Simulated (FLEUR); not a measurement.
**Energy of GaGe3 along an even scaling of the cell**

System: GaGe3 (Fm-3m, 4 atoms in the cell).
Method: Kohn-Sham DFT of a periodic cell, LDA, all-electron, no spin polarisation (FLEUR MaX-R8.1 (later development tree)).

The 5 runs differ only in the geometry, by an even scaling of the cell at fixed fractional positions. The structure derives from a Materials Project entry.

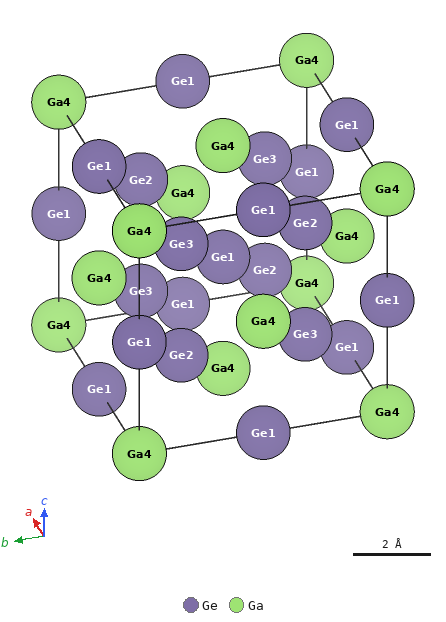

Figure 1. The structure of run 3 (spheres-only view of the cell 4 times as large as that of the calculation, set on its symmetry axes, seen at an oblique angle; atoms are numbered from 1 in the order of the input). An atom can appear more than once, as a periodic image.

### Input of run 3
```
<?xml version="1.0" encoding="UTF-8" standalone="no"?>
<fleurInput fleurInputVersion="0.39">
   <comment>
      GaGe3                                                                                               
   </comment>
   <calculationSetup>
      <cutoffs Kmax="4.1" Gmax="12.7" GmaxXC="12.7" numbands="0"/>
      <scfLoop itmax="60" minDistance="0.00001" maxIterBroyd="15" imix="Anderson" alpha="0.05" precondParam="0.0" spinf="2.0" sdNocoIR="T"/>
      <coreElectrons ctail="T" frcor="F" kcrel="0" coretail_lmax="0"/>
      <xcFunctional name="vwn" relativisticCorrections="F"/>
      <magnetism jspins="1"/>
      <soc l_soc="F" theta="0.0" phi="0.0" spav="F"/>
      <expertModes spex="0" secvar="F"/>
      <geometryOptimization l_f="F" forcealpha="1.0" forcemix="BFGS" epsdisp="0.00001" epsforce="0.00001"/>
      <ldaU l_linMix="F" mixParam="0.05" spinf="1.0"/>
   </calculationSetup>
   <cell>
      <bzIntegration valenceElectrons="87.0" mode="hist" fermiSmearingEnergy="0.00183747">
         <kPointListSelection listName="default-1"/>
         <!-- k-points included here -->
         <xi:include xmlns:xi="http://www.w3.org/2001/XInclude" href="kpts.xml"> </xi:include>
      </bzIntegration>
      <!-- symmetry operations included here -->
      <xi:include xmlns:xi="http://www.w3.org/2001/XInclude" href="sym.xml"> </xi:include>
      <bulkLattice scale="1.0000000000">
         <bravaisMatrix>
            <row-1>    0.0000000000000000     6.4008179682830075     6.4008179682830075</row-1>
            <row-2>    6.4008179682830075     0.0000000000000000     6.4008179682830075</row-2>
            <row-3>    6.4008179682830075     6.4008179682830075     0.0000000000000000</row-3>
         </bravaisMatrix>
      </bulkLattice>
   </cell>
   <atomSpecies>
      <species name="Germanium (Ge)" element="Ge" atomicNumber="32">
         <mtSphere radius="2.49" gridPoints="849" logIncrement="0.015"/>
         <atomicCutoffs lmax="10" lnonsphr="10"/>
         <electronConfig flipSpins="F">
            <coreConfig>(1s1/2) (2s1/2) (2p1/2) (2p3/2)</coreConfig>
            <valenceConfig>(3s1/2) (3p1/2) (3p3/2) (4s1/2) (3d3/2) (3d5/2) (4p1/2) (4p3/2)</valenceConfig>
            <stateOccupation state="(4p1/2)" spinUp="0.333333" spinDown="0.333333"/>
            <stateOccupation state="(4p3/2)" spinUp="0.666667" spinDown="0.666667"/>
         </electronConfig>
         <energyParameters s="4" p="4" d="3" f="4"/>
         <lo type="SCLO" l="0" n="3" eDeriv="0"/>
         <lo type="SCLO" l="1" n="3" eDeriv="0"/>
         <lo type="SCLO" l="1" n="3" eDeriv="1"/>
         <lo type="HELO" l="2" n="4" eDeriv="0"/>
         <lo type="HELO" l="2" n="4" eDeriv="1"/>
         <lo type="SCLO" l="3" n="4" eDeriv="2"/>
      </species>
      <species name="Gallium (Ga)" element="Ga" atomicNumber="31">
         <mtSphere radius="2.49" gridPoints="849" logIncrement="0.015"/>
         <atomicCutoffs lmax="10" lnonsphr="10"/>
         <electronConfig flipSpins="F">
            <coreConfig>(1s1/2) (2s1/2) (2p1/2) (2p3/2)</coreConfig>
            <valenceConfig>(3s1/2) (3p1/2) (3p3/2) (4s1/2) (3d3/2) (3d5/2) (4p1/2) (4p3/2)</valenceConfig>
            <stateOccupation state="(4p1/2)" spinUp="0.166667" spinDown="0.166667"/>
            <stateOccupation state="(4p3/2)" spinUp="0.333333" spinDown="0.333333"/>
         </electronConfig>
         <energyParameters s="4" p="4" d="3" f="4"/>
         <lo type="SCLO" l="0" n="3" eDeriv="0"/>
         <lo type="SCLO" l="1" n="3" eDeriv="0"/>
         <lo type="SCLO" l="1" n="3" eDeriv="1"/>
         <lo type="HELO" l="2" n="4" eDeriv="0"/>
         <lo type="HELO" l="2" n="4" eDeriv="1"/>
         <lo type="SCLO" l="3" n="4" eDeriv="2"/>
      </species>
   </atomSpecies>
   <atomGroups>
      <atomGroup species="Germanium (Ge)">
         <relPos label="                   1">1.000/2.000 1.000/2.000 1.000/2.000</relPos>
         <force calculate="T" relaxXYZ="TTT"/>
      </atomGroup>
      <atomGroup species="Germanium (Ge)">
         <relPos label="                   2">-1.000/4.000 -1.000/4.000 -1.000/4.000</relPos>
         <relPos label="                   3">1.000/4.000 1.000/4.000 1.000/4.000</relPos>
         <force calculate="T" relaxXYZ="TTT"/>
      </atomGroup>
      <atomGroup species="Gallium (Ga)">
         <relPos label="                   4">.0000000000 .0000000000 .0000000000</relPos>
         <force calculate="T" relaxXYZ="TTT"/>
      </atomGroup>
   </atomGroups>
   <output dos="F" band="F" slice="F">
      <checks vchk="F" cdinf="F"/>
      <bandDOS minEnergy="-.5*Htr" maxEnergy="0.5*Htr" sigma="0.015" storeEVData="T"/>
      <vacuumDOS vacdos="F" integ="F" star="F" nstars="0" locx1="0.0" locy1="0.0" locx2="0.0" locy2="0.0" nstm="0" tworkf="0.0"/>
      <unfoldingBand unfoldBand="F" supercellX="1" supercellY="1" supercellZ="1"/>
      <plotting iplot="0" polar="F">
         <plot TwoD="T" vec1="  1.0  0.0  0.0" vec2="  0.0  1.0  0.0" vec3="  0.0  0.0  1.0" zero="  0.0  0.0  0.0" file="plot"/>
      </plotting>
      <chargeDensitySlicing numkpt="0" minEigenval="0.0" maxEigenval="0.0" nnne="0" pallst="F"/>
      <specialOutput eonly="F"/>
      <moessbauerParams electricFieldGradient="T" isomerShift="T" coreHyperfine="T" valenceHyperfine="T"/>
      <magneticCircularDichroism mcd="F" energyLo="-10.0" energyUp="0.0"/>
   </output>
  <!-- We include the file relax.xml here to enable relaxations (see documentation) -->
  <xi:include xmlns:xi="http://www.w3.org/2001/XInclude" href="relax.xml"> <xi:fallback/> </xi:include>
</fleurInput>
```

Command:
```bash
inpgen -f crystal.txt -profile fastHighL; fleur_MPI
```

Lattice vectors (Å) and fractional positions of run 3:
```
   0.000000    3.387167    3.387167
   3.387167    0.000000    3.387167
   3.387167    3.387167    0.000000
Ge  0.500000  0.500000  0.500000
Ge  0.750000  0.750000  0.750000
Ge  0.250000  0.250000  0.250000
Ga  0.000000  0.000000  0.000000
```

Run 4 has the same physical settings and fractional positions; its lattice vectors (Å) are:
```
   0.000000    3.431740    3.431740
   3.431740    0.000000    3.431740
   3.431740    3.431740    0.000000
```

### Results, with one run withheld

| run | volume per atom (Å³) | free energy per atom, from the lowest run given (meV) |
| --- | --- | --- |
| 1 | 18.264 | 0.00 |
| 2 | 18.653 | 6.10 |
| 3 | 19.430 | 27.43 |
| 4 | 20.208 | ? |
| 5 | 20.596 | 77.41 |

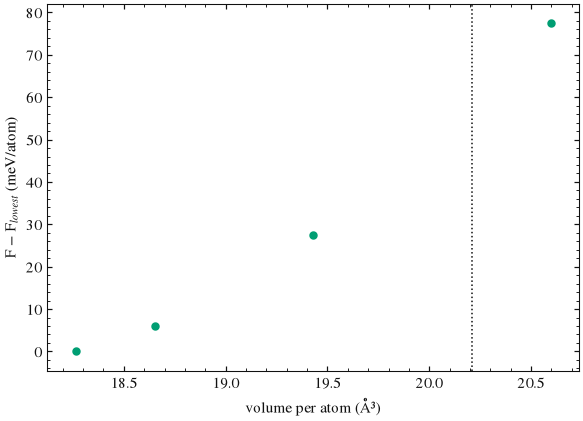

Figure 2. Free energy per atom of the runs given; the dotted line marks run 4.

Estimate the energy of run 4 from the others.

A quadratic polynomial in V^(−2/3) (the Birch–Murnaghan form), fitted to the 4 runs given, misses them by at most 0.04 meV per atom. With x = V^(−2/3) − 0.13946 Å⁻², it reads F = 20.005 − 6270.1 x + 4.3048e+05 x² (meV per atom). At run 4 it gives 58.70 meV per atom, and the run itself gives 58.75. The fit has no minimum inside this range.

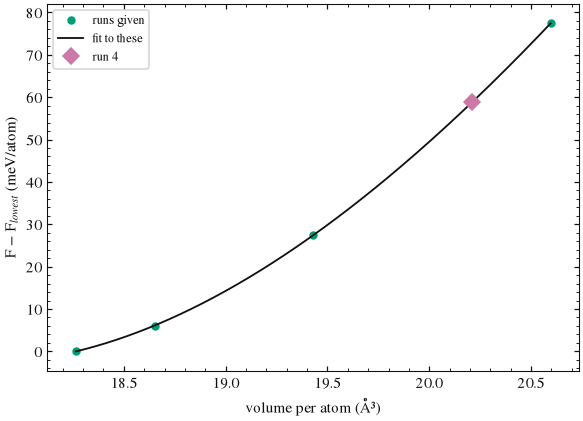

Figure 3. The fit and the withheld run.

### Output (run 4)
```
Welcome to FLEUR        (www.flapw.de)
      MaX-Release 8.1          (www.max-centre.eu)

 ========== k-point set info ==========
 Selected k-point list: default-1
 k-point list type: mesh
 7 x 7 x 7
 Number of k points: 20

 ------------Calculation Setup---------------------------
 Number of MPI-tasks      :            1
 Number of PE/node        :            1
 Number of OMP-threads    :            1
 Most efficient MPI parallelization for:
           1           2           4           5          10          20
 Additional eigenvalue parallelization possible
 Number of basis functions:          812
 Approximate size of matrices (H+S) per k-point:         0.010 GB
 --------------------------------------------------------

 Iteration:     1   Distance:       4.05154230 me/bohr^3

 Iteration:     2   Distance:       3.69984352 me/bohr^3

 Iteration:     3   Distance:       1.73403359 me/bohr^3

 Iteration:     4   Distance:       0.41891863 me/bohr^3

 Iteration:     5   Distance:       0.37120075 me/bohr^3

 Iteration:     6   Distance:       0.09188987 me/bohr^3

 Iteration:     7   Distance:       0.01886744 me/bohr^3

 Iteration:     8   Distance:       0.01668372 me/bohr^3

 Iteration:     9   Distance:       0.00636447 me/bohr^3

 Iteration:    10   Distance:       0.00197259 me/bohr^3

 Iteration:    11   Distance:       0.00195730 me/bohr^3

 Iteration:    12   Distance:       0.00077350 me/bohr^3

 Iteration:    13   Distance:       0.00028152 me/bohr^3

 Iteration:    14   Distance:       0.00004205 me/bohr^3

 Iteration:    15   Distance:       0.00000772 me/bohr^3

 ********************************************************************
 Run finished successfully
 Stop message:
   all done
 ********************************************************************
```

Timing: 5 timed runs behind this (LDA equation of state; inputs of 4 atoms) needed 91 s to 1.8 min of wall time each (median 1.7 min), on one thread of Arm Neoverse V1. The hosts were shared, so the times are rough.
